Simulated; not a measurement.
**TiH2O (singlet): one geometry, many settings**

What do other methods and options give for TiH2O (singlet) at this geometry, and how long do they take?

Computed with an electronic-structure code, Gaussian basis. Level: the settings change from run to run.

19 further runs of the same task are left out: 3 for a known fault of the program, 6 that didn't finish, 10 set aside as unsound or not needed.

**1. The system**

The geometry is a PBE0/def2-TZVP stationary point (not a proven minimum).

4 atoms, charge 0, spin multiplicity 1.

Atoms are counted from 1 here; the program's logs count them from 0.

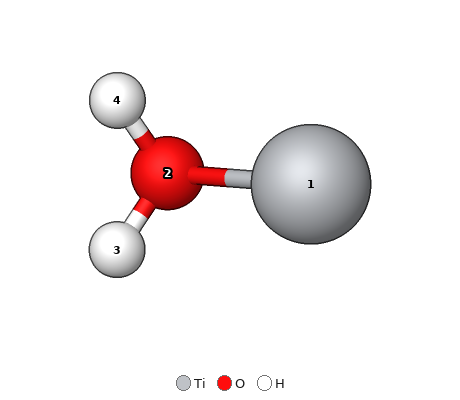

The geometry (titanium light grey, oxygen red, hydrogen white); atoms are numbered from 1 in the order of the file.

**2. BCCD(T) on UHF/STO-3G**

Input file in.yaml:

```yaml
crystal:
  periodic: [false, false, false]
  atoms:
    - {symbol: Ti, position_ang: [0.016738, 0.000000, 0.565894]}
    - {symbol: O, position_ang: [-0.103234, 0.000000, -1.474968]}
    - {symbol: H, position_ang: [0.421905, 0.787859, -1.730774]}
    - {symbol: H, position_ang: [0.421904, -0.787859, -1.730774]}
basis:
  gaussian: {orbitals: STO-3G}
magnetization: {spin_polarized: true, initial_magnetization: 0}
correlation: {method: bccd_t, electrons: valence}
```

On the command line:

```sh
$ dft run in.yaml --threads 1 --pin off --events-out ev --progress --plain --max-ram 2393MiB
```

Output, shortened:

```text
Functional definition: HF
  name "HF"
  cite "Fock, Z. Phys. 61, 126 (1930) doi:10.1007/BF01340294"
  parent pbe
[...]
340 factors; integrals over basis functions are off by at most 1.5e-4 eV
[...]
mean field -24886.25703679 eV, -914.5530775912 hartree, gradient 1.7e-6 eV, S^2 1.397231; 30 other end points of the search recorded, 0 dependent functions left out
determinant -24886.25703679 eV, -914.5530775912 hartree, with singles and doubles -24890.31964758 eV, -914.7023757841 hartree
determinant -24886.20167808 eV, -914.5510431961 hartree, with singles and doubles -24890.27694538 eV, -914.7008065072 hartree
determinant -24886.20048403 eV, -914.5509993154 hartree, with singles and doubles -24890.27611496 eV, -914.7007759898 hartree
determinant -24886.02769938 eV, -914.5446495969 hartree, with singles and doubles -24890.30982708 eV, -914.7020148872 hartree
determinant -24885.96646928 eV, -914.5423994320 hartree, with singles and doubles -24890.31578032 eV, -914.7022336648 hartree
determinant -24885.81859603 eV, -914.5369651902 hartree, with singles and doubles -24890.05421392 eV, -914.6926212770 hartree
determinant -24885.75828383 eV, -914.5347487578 hartree, with singles and doubles -24890.23551106 eV, -914.6992838239 hartree
determinant -24885.68023227 eV, -914.5318804162 hartree, with singles and doubles -24889.82109400 eV, -914.6840542777 hartree
[...]
determinant -24886.20167808 eV, -914.5510431961 hartree, with singles and doubles -24890.35008379 eV, -914.7034942941 hartree
determinant -24886.20048403 eV, -914.5509993154 hartree, with singles and doubles -24890.36205361 eV, -914.7039341770 hartree
determinant -24886.02769938 eV, -914.5446495969 hartree, with singles and doubles -24890.37210968 eV, -914.7043037306 hartree
determinant -24885.96646928 eV, -914.5423994320 hartree, with singles and doubles -24890.38670346 eV, -914.7048400422 hartree
determinant -24885.81859603 eV, -914.5369651902 hartree, with singles and doubles -24890.40238960 eV, -914.7054164973 hartree
determinant -24885.75828383 eV, -914.5347487578 hartree, with singles and doubles -24890.36638175 eV, -914.7040932329 hartree
determinant -24885.68023227 eV, -914.5318804162 hartree, with singles and doubles -24889.71828434 eV, -914.6802760925 hartree
determinant -24885.62287235 eV, -914.5297724777 hartree, with singles and doubles -24890.30519588 eV, -914.7018446937 hartree
6 core orbitals not correlated: weight in the atoms' cores, before any rotation towards them, 1.000 or more for the frozen orbitals, at most 0.000 for the correlated occupied ones
reference -24885.75828387 eV, -914.5347487595 hartree; 10, 10 occupied and 9, 9 virtual orbitals, 340 factors
second order -3.22546789 eV of doubles, -0.00000000 eV of singles
cycle   1  -4.71087239 eV  change   -1.0e-1 eV  update   5.4e-2
[...]
cycle 237  -4.57726515 eV  change    7.0e-6 eV  update   1.6e-5
perturbative correction -0.20085502 eV, -0.0073812858 hartree
WARN: the results are in doubt because among natural orbitals full CI differs from the method by +0.440 eV
Total energy: -24890.53640404 eV, -914.7103414370 hartree
In doubt: among natural orbitals full CI differs from the method by +0.440 eV
```

It took 17 s on 1 thread of Intel Xeon 6975P-C, shared host.

From the report: ⟨S²⟩ of the determinant 1.206 (pure singlet: 0.00); correlation -4.7781 eV; largest double amplitude 0.36. The determinant is far from a pure spin state, so its energy mixes those of several spin states (harmless only where they are near-degenerate, as at dissociation). The program marks this result as in doubt; its last lines say why.

**3. MP2 on RHF/def2-SVP**

in.yaml, as its differences from that of step 2:

```diff
@@ -8,4 +8,4 @@
 basis:
-  gaussian: {orbitals: STO-3G}
-magnetization: {spin_polarized: true, initial_magnetization: 0}
-correlation: {method: bccd_t, electrons: valence}
+  gaussian: {orbitals: def2-SVP}
+magnetization: {spin_polarized: false}
+correlation: {method: mp2, electrons: valence}
```

The command is unchanged.

Output, shortened:

```text
Functional definition: HF
  name "HF"
  cite "Fock, Z. Phys. 61, 126 (1930) doi:10.1007/BF01340294"
  parent pbe
[...]
582 factors; integrals over basis functions are off by at most 8.5e-4 eV
[...]
mean field -25147.93426187 eV, -924.1695382415 hartree, gradient 2.7e-6 eV, S^2 0.000000; 12 other end points of the search recorded, 0 dependent functions left out; unrestricted orbitals would lower it
[...]
unrestricted determinant -25149.28158853 eV, -924.2190515833 hartree, S^2 1.0174
6 core orbitals not correlated: weight in the atoms' cores, before any rotation towards them, 1.000 or more for the frozen orbitals, at most 0.000 for the correlated occupied ones
reference -25147.93426187 eV, -924.1695382415 hartree; 10, 10 occupied and 39, 39 virtual orbitals, 582 factors
second order -10.91016965 eV of doubles, -0.00000000 eV of singles
Total energy: -25158.84443152 eV, -924.5704795811 hartree
```

Wall time 3.1 s (1 thread of Intel Xeon 6975P-C, shared host).

**4. BCCD(T) on RHF/def2-SVP**

in.yaml, as its differences from that of step 3:

```diff
@@ -10,2 +10,3 @@
 magnetization: {spin_polarized: false}
-correlation: {method: mp2, electrons: valence}
+correlation: {method: bccd_t, electrons: all}
+output: {forces: true}
```

Same command.

Output, shortened:

```text
Functional definition: HF
  name "HF"
  cite "Fock, Z. Phys. 61, 126 (1930) doi:10.1007/BF01340294"
  parent pbe
[...]
582 factors; integrals over basis functions are off by at most 8.5e-4 eV
[...]
mean field -25147.93426187 eV, -924.1695382415 hartree, gradient 2.7e-6 eV, S^2 0.000000; 15 other end points of the search recorded, 0 dependent functions left out; unrestricted orbitals would lower it
[...]
determinant -25147.93426187 eV, -924.1695382415 hartree, with singles and doubles -25160.10743943 eV, -924.6168942655 hartree
determinant -25147.92876351 eV, -924.1693361808 hartree, with singles and doubles -25160.09462689 eV, -924.6164234135 hartree
determinant -25147.65471840 eV, -924.1592652085 hartree, with singles and doubles -25159.92873173 eV, -924.6103268787 hartree
[...]
unrestricted determinant -25149.28158854 eV, -924.2190515834 hartree, S^2 1.0174
reference -25147.93426187 eV, -924.1695382415 hartree; 16, 16 occupied and 39, 39 virtual orbitals, 582 factors
second order -11.15869077 eV of doubles, -0.00000000 eV of singles
cycle   1  -12.19084219 eV  change    1.5e-2 eV  update   7.8e-3
[...]
cycle  33  -12.19035947 eV  change   -1.4e-9 eV  update   3.5e-9
perturbative correction -0.40145493 eV, -0.0147531966 hartree
[...]
Total energy: -25160.52607627 eV, -924.6322788857 hartree
Atom 0 at     0.016738     0.000000     0.565894 Å, force    -0.000493    -0.000000     1.079302 eV/Å
Atom 1 at    -0.103234     0.000000    -1.474968 Å, force    -0.072657     0.000000    -0.795177 eV/Å
Atom 2 at     0.421905     0.787859    -1.730774 Å, force     0.036575    -0.149636    -0.142062 eV/Å
Atom 3 at     0.421904    -0.787859    -1.730774 Å, force     0.036575     0.149636    -0.142062 eV/Å
Dipole moment:     0.219750    -0.000000    -0.728201 e Å
```

Wall time 51 s (1 thread of Intel Xeon 6975P-C, shared host); peak memory 0.32 GiB.

From the report: correlation -12.5918 eV; largest double amplitude 0.13.

**5. All runs side by side**

 † marks a result that the program doubts.

| level | correlated | functions | energy (eV) | time |
| --- | --- | --- | --- | --- |
| BCCD(T) on UHF/STO-3G † | valence | 25 | -24890.5364 | 17 s |
| MP2 on RHF/def2-SVP | valence | 55 | -25158.8444 | 3.1 s |
| BCCD(T) on RHF/def2-SVP | all | 55 | -25160.5261 | 51 s |

**6. Results**

| quantity | value |
| --- | --- |
| runs | 3 |
| quickest | MP2 on RHF/def2-SVP, 3.1 s |
| slowest | BCCD(T) on RHF/def2-SVP, 51 s |

**Reading.** Total energies in different bases, with other cores or another treatment of relativity can't be set against each other. BCCD(T) on RHF/def2-SVP took 17 times as long as MP2 on RHF/def2-SVP; the jobs differ in more than the method.
